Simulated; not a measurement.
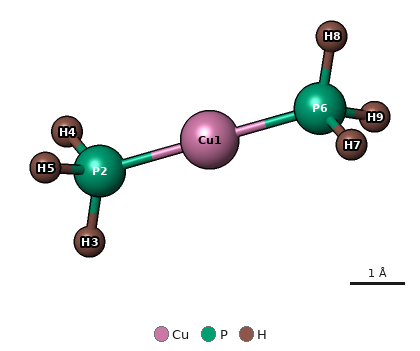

The input geometry (ball-and-stick view, seen at a tilt; atoms are numbered from 1 in the order of the input). Sticks mark near contacts. Bond lengths as drawn: Cu–P 2.24 Å and H–P 1.43 Å.

## Single-point calculation, with input and output: CuP$_{2}$H$_{6}$

- system: CuP$_{2}$H$_{6}$, multiplicity 2
- method: UKS PBE0-D4/def2-SVP

The geometry comes from this level: PBE-D4/def2-SVP.

Input
```yaml
crystal:
  periodic: [false, false, false]
  atoms:
    - {symbol: Cu, position_ang: [0.004269, 0.008952, 0.000060]}
    - {symbol: P, position_ang: [-0.000541, -0.013542, 2.236136]}
    - {symbol: H, position_ang: [0.832240, -0.972063, 2.885886]}
    - {symbol: H, position_ang: [-1.243225, -0.269192, 2.887943]}
    - {symbol: H, position_ang: [0.403225, 1.176874, 2.910159]}
    - {symbol: P, position_ang: [0.002002, 0.016596, -2.236116]}
    - {symbol: H, position_ang: [1.220660, 0.352923, -2.896560]}
    - {symbol: H, position_ang: [-0.899907, 0.906126, -2.891659]}
    - {symbol: H, position_ang: [-0.318713, -1.206674, -2.895848]}
basis:
  gaussian: {orbitals: def2-SVP}
magnetization: {spin_polarized: true, initial_magnetization: 1}
hamiltonian: {xc: pbe0, dispersion: d4}
output: {orbitals: {seedname: orbitals}}
```

Hardware: 4 threads of Arm Neoverse V1, 23 GiB of memory available, shared host.

Run as:
```bash
dft run in.yaml --threads 4 --pin off --events-out ev --progress --plain --max-ram 3916MiB
```

Log
```
Functional definition: PBE0
  name "PBE0"
  cite "Adamo & Barone, J. Chem. Phys. 110, 6158 (1999) doi:10.1063/1.478522"
  cite "Perdew, Burke & Ernzerhof, Phys. Rev. Lett. 77, 3865 (1996) doi:10.1103/PhysRevLett.77.3865"
  parent pbe
  parameter a = 0.25
  parameter kappa = 0.804
  parameter beta = 0.06672455060314922
  exchange = (1 - a)*pbe_x(kappa = kappa, mu = beta*pi^2/3) + a*exact_x
  correlation = pbe_c(beta = beta)
980 factors; integrals over basis functions are off by at most 8.6e-4 eV
mean field evaluation 1: about -63284.1079 eV, gradient 3.2e1 eV
mean field evaluation 2: about -62763.7310 eV, gradient 3.8e2 eV
mean field evaluation 4: about -63287.4966 eV, gradient 7.8e0 eV
mean field evaluation 8: about -63287.8384 eV, gradient 3.9e-1 eV
mean field evaluation 16: about -63287.8403 eV, gradient 1.2e-2 eV
mean field evaluation 32: about -63287.8412 eV, gradient 2.5e-3 eV
mean field evaluation 64: about -63287.8177 eV, gradient 9.7e-2 eV
mean field -63287.84115659 eV, -2325.7852644654 hartree, gradient 2.5e-6 eV, S^2 0.751434; 6 other end points of the search recorded, 0 dependent functions left out
reference -63287.84121173 eV, -2325.7852664916 hartree; 33, 32 occupied and 64, 65 virtual orbitals, 980 factors
Total energy: -63288.00154770 eV, -2325.7911587296 hartree
```

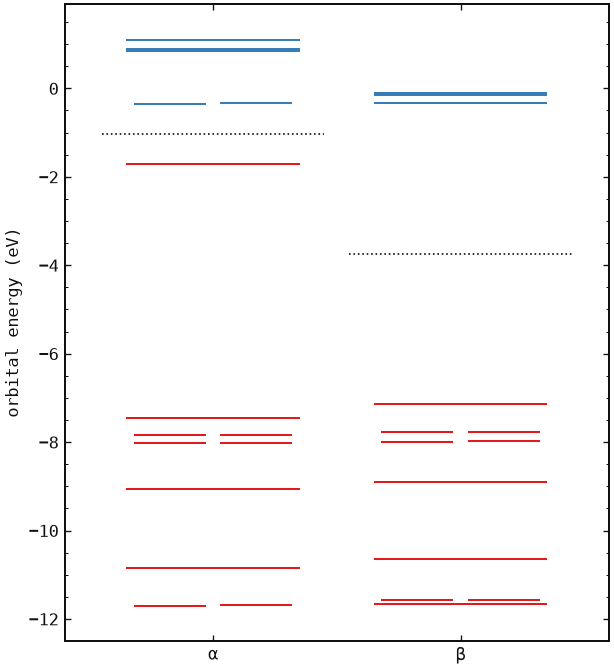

Orbital energies near the frontier for α and β spins; the dotted line parts filled from empty levels, and levels within 0.02 eV of each other stand side by side. α: highest filled −1.72 eV, lowest empty −0.35 eV, 1.37 eV apart; β: highest filled −7.14 eV, lowest empty −0.33 eV, 6.81 eV apart.

Key numbers

```csv
quantity,value
outcome,converged
total energy,−63288.0015 eV
mean-field energy,−63287.8412 eV
dispersion energy,−0.1603 eV
⟨S²⟩,0.751
SCF solution under orbital rotations,stable
HOMO (either spin),−1.72 eV
LUMO (either spin),−0.35 eV
wall time,16 s (CPU time 58 s)
peak memory,0.35 GiB
```
